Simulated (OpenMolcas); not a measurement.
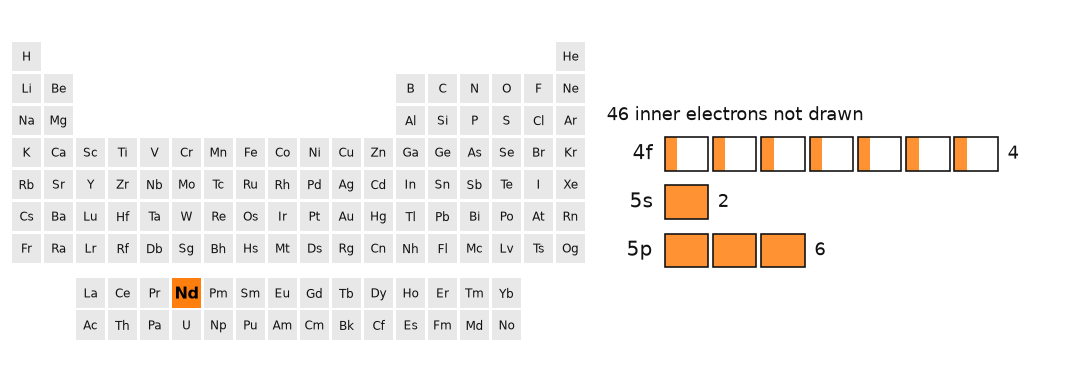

*Left, the place of neodymium in the periodic table; right, the outer shells of the leading configuration of the lowest level: a box for each of the 2l + 1 orbitals, shaded by the share of the shell that is filled, with the electron count at the right.*

# Nd²⁺: multiconfigurational calculation (part 1 of 2)

System: Nd²⁺, among 6 point charges of −0.5 e at 2.63 Å, octahedron (Oh), whose field is part of the energies.
Method: state-averaged CASSCF, active space 4 electrons in the shell 4f, basis ANO-RCC-VDZP, DKH2 scalar Hamiltonian, spin-orbit coupling by RASSI with atomic mean-field integrals (OpenMolcas).

**Results in brief**

- outcome: converged
- energy of the lowest spin-free term: −9616.67537 hartree
- energy of the lowest spin-orbit level: −9616.69021 hartree
- largest spread among components of a term: 0.0 cm⁻¹
- hardware: 1 thread of AMD EPYC (Zen 3), 64 GiB of memory available, shared host
- wall time: 90 s

**Notes**

Without dynamic correlation the splittings between terms come out too large, often by 20 to 50 %. To bear in mind: high states of lower spin left out of the spin-orbit mixing; point charges have no covalency; spin-free states above about 34,000 cm⁻¹ are left out of the spin-orbit step.

**Input file**
```
&GATEWAY
Coord
1

Nd 0.0 0.0 0.0
Basis=ANO-RCC-VDZP
Group=XYZ
NoMove
AngMom=0.0 0.0 0.0
AMFI
XField
3 Angstrom 0
2.630000 0.000000 0.000000 -0.500000
0.000000 2.630000 0.000000 -0.500000
0.000000 0.000000 2.630000 -0.500000
&SEWARD
&RASSCF
FileOrb=start.orb
Symmetry=1
Spin=5
nActEl=4 0 0
Inactive=15 12
Ras2=0 7
CIRoot=35 35 1
SDav=35
CIMx=300
Iter=120 100
PrWF=0.3
OrbListing=Nothing
MaxOrb=0
>>> COPY $Project.JobIph JOB001
&RASSCF
FileOrb=start.orb
Symmetry=1
Spin=3
nActEl=4 0 0
Inactive=15 12
Ras2=0 7
CIRoot=162 162 1
SDav=210
CIMx=300
Iter=120 100
PrWF=0.3
OrbListing=Nothing
MaxOrb=0
CIOnly
>>> COPY $Project.JobIph JOB002
&RASSCF
FileOrb=start.orb
Symmetry=1
Spin=1
nActEl=4 0 0
Inactive=15 12
Ras2=0 7
CIRoot=162 162 1
SDav=196
CIMx=300
Iter=120 100
PrWF=0.3
OrbListing=Nothing
MaxOrb=0
CIOnly
>>> COPY $Project.JobIph JOB003
&RASSI
NrOfJobIphs=3 32 106 31
1 2 3 4 5 6 7 8 9 10 11 12 13 14 15 16 17 18 19 20 21 22 23 24 25 26 27
28 29 30 31 32
1 2 3 4 5 6 7 8 9 10 11 12 13 14 15 16 17 18 19 20 21 22 23 24 25 26 27
28 29 30 31 32 33 34 35 36 37 38 39 40 41 42 43 44 45 46 47 48 49 50 51
52 53 54 55 56 57 58 59 60 61 62 63 64 65 66 67 68 69 70 71 72 73 74 75
76 77 78 79 80 81 82 83 84 85 86 87 88 89 90 91 92 93 94 95 96 97 98 99
100 101 102 103 104 105 106
1 2 3 4 5 6 7 8 9 10 11 12 13 14 15 16 17 18 19 20 21 22 23 24 25 26 27
28 29 30 31
IphNames
JOB001
JOB002
JOB003
EJob
SpinOrbit
DIPRint=1.0
SOCoupling=1000.0
Subsets=2
Property=9
'ANGMOM' 1 'ANGMOM' 2 'ANGMOM' 3 'MLTPL  1' 1 'MLTPL  1' 2 'MLTPL  1' 3
'AMFI' 1 'AMFI' 2 'AMFI' 3
SOProperty=3
'ANGMOM' 1 'ANGMOM' 2 'ANGMOM' 3
```

The file start.orb holds starting orbitals from an earlier step. A driver script formed the levels outside the program, from RASSI's spin-orbit matrix and the active-space energies, averaged over the components of each term or state.

Run as:
```bash
OMP_NUM_THREADS=1 MOLCAS_MEM=2252 MOLCAS_PROJECT=a pymolcas a.inp > a.log  # once for each step of the input, in one work folder
```

**Output (extracts)**
```
--- SEWARD ---
Basis set label: ND.ANO-RCC...7S6P4D2F1G.

      Electronic valence basis set:
      ------------------
      Associated Effective Charge  60.000000 au
      Associated Actual Charge     60.000000 au
      Nuclear Model: Point charge

      Shell  nPrim  nBasis  Cartesian Spherical Contaminant
         s      25       7        X
         p      22       6        X
         d      15       4                 X
         f      11       2                 X
         g       4       1                 X
                  Relativistic Douglas-Kroll-Hess integrals:
                    - DKH order of Hamiltonian: 2
                    - DKH order of Properties : 0
                  Atomic mean-field integrals
--- RASSCF ---
Wave function specifications:
      -----------------------------

      Number of closed shell electrons          54
      Number of electrons in active shells       4
      Max number of holes in RAS1 space          0
      Max nr of electrons in RAS3 space          0
      Number of inactive orbitals               27
      Number of active orbitals                  7
      Number of secondary orbitals              34
      Spin quantum number                      2.0
      State symmetry                             1
Orbital specifications:
      -----------------------

      Symmetry species                           1   2
                                                ag  au
      Frozen orbitals                            0   0
      Inactive orbitals                         15  12
      Active orbitals                            0   7
      RAS1 orbitals                              0   0
      RAS2 orbitals                              0   7
      RAS3 orbitals                              0   0
      Secondary orbitals                        21  13
      Deleted orbitals                           0   0
      Number of basis functions                 36  32
      Number of CSFs                            35
      Number of root(s) required                35
      Iter CI   SX   CI       RASSCF       Energy    max ROT     max BLB   max BLB  Level Ln srch  Step   QN
          iter iter root      energy       change     param      element    value   shift minimum  type update
 Nr of preliminary CI iterations:   1
      Total energies have been shifted. Add                -9000.00 au
        1   1    7    0  -616.60493061    0.00E+00   3.53E-02   13  26 1  4.27E-02*  0.71   0.00    SX    NO
        2   1    7    0  -616.61326337   -8.33E-03* -7.75E-03   10  23 1 -2.78E-02*  0.62   0.00    SX    NO
        3   1    7    0  -616.61422553   -9.62E-04* -4.64E-03   12  25 1  6.87E-03*  0.65   0.00    SX    NO
        4   1    6    0  -616.61437157   -1.46E-04* -1.16E-03   11  24 1 -3.58E-03*  0.64   0.00    SX    NO
        5   1    6    0  -616.61439341   -2.18E-05*  4.68E-04   10  23 1  1.08E-03*  0.64   0.78    QN   YES
        6   1    5    0  -616.61439716   -3.76E-06*  1.41E-04   10  20 2  3.53E-04*  0.64   1.22    QN   YES
        7   1    4    0  -616.61439753   -3.69E-07*  4.88E-05   10  20 2  1.10E-04*  0.64   1.22    QN   YES
        8   1    4    0  -616.61439756   -2.52E-08* -5.67E-06   15  16 1 -1.87E-05   0.64   1.10    QN   YES
        9   1    3    0  -616.61439756   -7.86E-10   2.47E-06   15  16 1 -9.09E-06   0.64   1.27    QN   YES
      Convergence after  9 iterations
       10   1    3    0  -616.61439756   -7.28E-11   2.47E-06   11  21 2 -1.23E-06   0.64   1.27    QN   YES
      Natural orbitals and occupation numbers for root  1
      sym 2:   0.500373   0.795428   0.567817   0.500373   0.500373   0.567817   0.567817
      Natural orbitals and occupation numbers for root  2
      sym 2:   0.302772   0.831545   0.478220   0.419665   0.775465   0.529369   0.662964
      Natural orbitals and occupation numbers for root  3
      sym 2:   0.302111   0.835123   0.666373   0.476126   0.414356   0.775285   0.530626
::    RASSCF root number  1 Total energy:  -9616.67536586
::    RASSCF root number  2 Total energy:  -9616.67529961
::    RASSCF root number  3 Total energy:  -9616.67529961
::    RASSCF root number  4 Total energy:  -9616.67529961
::    RASSCF root number  5 Total energy:  -9616.67525701
::    RASSCF root number  6 Total energy:  -9616.67525701
::    RASSCF root number  7 Total energy:  -9616.67525701
::    RASSCF root number  8 Total energy:  -9616.67484168
::    RASSCF root number  9 Total energy:  -9616.67484168
::    RASSCF root number 10 Total energy:  -9616.67483255
::    RASSCF root number 11 Total energy:  -9616.67483255
::    RASSCF root number 12 Total energy:  -9616.67483255
::    RASSCF root number 13 Total energy:  -9616.67481388
::    RASSCF root number 14 Total energy:  -9616.61487953
::    RASSCF root number 15 Total energy:  -9616.61451027
::    RASSCF root number 16 Total energy:  -9616.61451027
::    RASSCF root number 17 Total energy:  -9616.61451027
::    RASSCF root number 18 Total energy:  -9616.61441409
::    RASSCF root number 19 Total energy:  -9616.61412300
::    RASSCF root number 20 Total energy:  -9616.61412300
::    RASSCF root number 21 Total energy:  -9616.61412300
::    RASSCF root number 22 Total energy:  -9616.58030333
::    RASSCF root number 23 Total energy:  -9616.57998802
::    RASSCF root number 24 Total energy:  -9616.57998802
::    RASSCF root number 25 Total energy:  -9616.57998802
::    RASSCF root number 26 Total energy:  -9616.57975284
::    RASSCF root number 27 Total energy:  -9616.57975284
::    RASSCF root number 28 Total energy:  -9616.57923505
::    RASSCF root number 29 Total energy:  -9616.57923505
::    RASSCF root number 30 Total energy:  -9616.57923505
--- RASSCF ---
Wave function specifications:
      -----------------------------

      Number of closed shell electrons          54
      Number of electrons in active shells       4
      Max number of holes in RAS1 space          0
      Max nr of electrons in RAS3 space          0
      Number of inactive orbitals               27
      Number of active orbitals                  7
      Number of secondary orbitals              34
      Spin quantum number                      1.0
      State symmetry                             1
Orbital specifications:
      -----------------------

      Symmetry species                           1   2
                                                ag  au
      Frozen orbitals                            0   0
      Inactive orbitals                         15  12
      Active orbitals                            0   7
      RAS1 orbitals                              0   0
      RAS2 orbitals                              0   7
      RAS3 orbitals                              0   0
      Secondary orbitals                        21  13
      Deleted orbitals                           0   0
      Number of basis functions                 36  32
      Number of CSFs                           210
      Number of root(s) required               162
      Iter CI   SX   CI       RASSCF       Energy    max ROT     max BLB   max BLB  Level Ln srch  Step   QN
          iter iter root      energy       change     param      element    value   shift minimum  type update
 Nr of preliminary CI iterations:   1
        1   1    0    0 -9616.53240043    0.00E+00   0.00E+00   13  26 2 -7.14E-03*  0.00   0.00    SX    NO
      Natural orbitals and occupation numbers for root  1
      sym 2:   0.552523   0.579890   0.600140   0.548481   0.599673   0.566093   0.553200
      Natural orbitals and occupation numbers for root  2
      sym 2:   0.600134   0.599681   0.552533   0.553186   0.548485   0.579890   0.566091
      Natural orbitals and occupation numbers for root  3
      sym 2:   0.548423   0.598411   0.566624   0.553724   0.554111   0.579890   0.598817
::    RASSCF root number  1 Total energy:  -9616.60334791
::    RASSCF root number  2 Total energy:  -9616.60334791
::    RASSCF root number  3 Total energy:  -9616.60334791
::    RASSCF root number  4 Total energy:  -9616.60333328
::    RASSCF root number  5 Total energy:  -9616.60333328
::    RASSCF root number  6 Total energy:  -9616.60333328
::    RASSCF root number  7 Total energy:  -9616.60323045
::    RASSCF root number  8 Total energy:  -9616.60319139
::    RASSCF root number  9 Total energy:  -9616.60319139
::    RASSCF root number 10 Total energy:  -9616.60319139
::    RASSCF root number 11 Total energy:  -9616.60317131
::    RASSCF root number 12 Total energy:  -9616.60317131
::    RASSCF root number 13 Total energy:  -9616.60314293
::    RASSCF root number 14 Total energy:  -9616.60314293
::    RASSCF root number 15 Total energy:  -9616.60314293
::    RASSCF root number 16 Total energy:  -9616.58359522
::    RASSCF root number 17 Total energy:  -9616.58359522
::    RASSCF root number 18 Total energy:  -9616.58359522
::    RASSCF root number 19 Total energy:  -9616.58350351
::    RASSCF root number 20 Total energy:  -9616.58350351
::    RASSCF root number 21 Total energy:  -9616.58293568
::    RASSCF root number 22 Total energy:  -9616.58293568
::    RASSCF root number 23 Total energy:  -9616.58293568
::    RASSCF root number 24 Total energy:  -9616.58275104
::    RASSCF root number 25 Total energy:  -9616.58275104
::    RASSCF root number 26 Total energy:  -9616.58275104
::    RASSCF root number 27 Total energy:  -9616.57578205
::    RASSCF root number 28 Total energy:  -9616.57578205
::    RASSCF root number 29 Total energy:  -9616.57578205
::    RASSCF root number 30 Total energy:  -9616.57547726
--- RASSCF ---
Wave function specifications:
      -----------------------------

      Number of closed shell electrons          54
      Number of electrons in active shells       4
      Max number of holes in RAS1 space          0
      Max nr of electrons in RAS3 space          0
      Number of inactive orbitals               27
      Number of active orbitals                  7
      Number of secondary orbitals              34
      Spin quantum number                      0.0
      State symmetry                             1
Orbital specifications:
      -----------------------

      Symmetry species                           1   2
                                                ag  au
      Frozen orbitals                            0   0
      Inactive orbitals                         15  12
      Active orbitals                            0   7
      RAS1 orbitals                              0   0
      RAS2 orbitals                              0   7
      RAS3 orbitals                              0   0
      Secondary orbitals                        21  13
      Deleted orbitals                           0   0
      Number of basis functions                 36  32
      Number of CSFs                           196
      Number of root(s) required               162
      Iter CI   SX   CI       RASSCF       Energy    max ROT     max BLB   max BLB  Level Ln srch  Step   QN
          iter iter root      energy       change     param      element    value   shift minimum  type update
 Nr of preliminary CI iterations:   1
        1   1    0    0 -9616.47147143    0.00E+00   0.00E+00   13  26 2 -1.24E-02*  0.00   0.00    SX    NO
      Natural orbitals and occupation numbers for root  1
      sym 2:   0.727304   0.355606   0.398627   0.676201   0.322607   0.859682   0.659974
      Natural orbitals and occupation numbers for root  2
      sym 2:   0.504942   0.355606   0.798723   0.279416   0.842942   0.614297   0.604074
      Natural orbitals and occupation numbers for root  3
      sym 2:   0.842226   0.261960   0.509661   0.588438   0.311913   0.824310   0.661493
::    RASSCF root number  1 Total energy:  -9616.55935021
::    RASSCF root number  2 Total energy:  -9616.55935021
::    RASSCF root number  3 Total energy:  -9616.55934542
::    RASSCF root number  4 Total energy:  -9616.55934542
::    RASSCF root number  5 Total energy:  -9616.55934542
::    RASSCF root number  6 Total energy:  -9616.55934271
::    RASSCF root number  7 Total energy:  -9616.55934271
::    RASSCF root number  8 Total energy:  -9616.55934271
::    RASSCF root number  9 Total energy:  -9616.55922335
::    RASSCF root number 10 Total energy:  -9616.55922335
::    RASSCF root number 11 Total energy:  -9616.55921425
::    RASSCF root number 12 Total energy:  -9616.55921425
::    RASSCF root number 13 Total energy:  -9616.55921425
::    RASSCF root number 14 Total energy:  -9616.55920497
::    RASSCF root number 15 Total energy:  -9616.55920487
::    RASSCF root number 16 Total energy:  -9616.55920487
::    RASSCF root number 17 Total energy:  -9616.55920487
::    RASSCF root number 18 Total energy:  -9616.54613252
::    RASSCF root number 19 Total energy:  -9616.54613252
::    RASSCF root number 20 Total energy:  -9616.54611631
::    RASSCF root number 21 Total energy:  -9616.54611631
::    RASSCF root number 22 Total energy:  -9616.54611631
::    RASSCF root number 23 Total energy:  -9616.53674894
::    RASSCF root number 24 Total energy:  -9616.53674894
::    RASSCF root number 25 Total energy:  -9616.53674894
::    RASSCF root number 26 Total energy:  -9616.53593714
::    RASSCF root number 27 Total energy:  -9616.53593714
::    RASSCF root number 28 Total energy:  -9616.53563060
::    RASSCF root number 29 Total energy:  -9616.53563060
::    RASSCF root number 30 Total energy:  -9616.53563060
```

(Continued in part 2.)
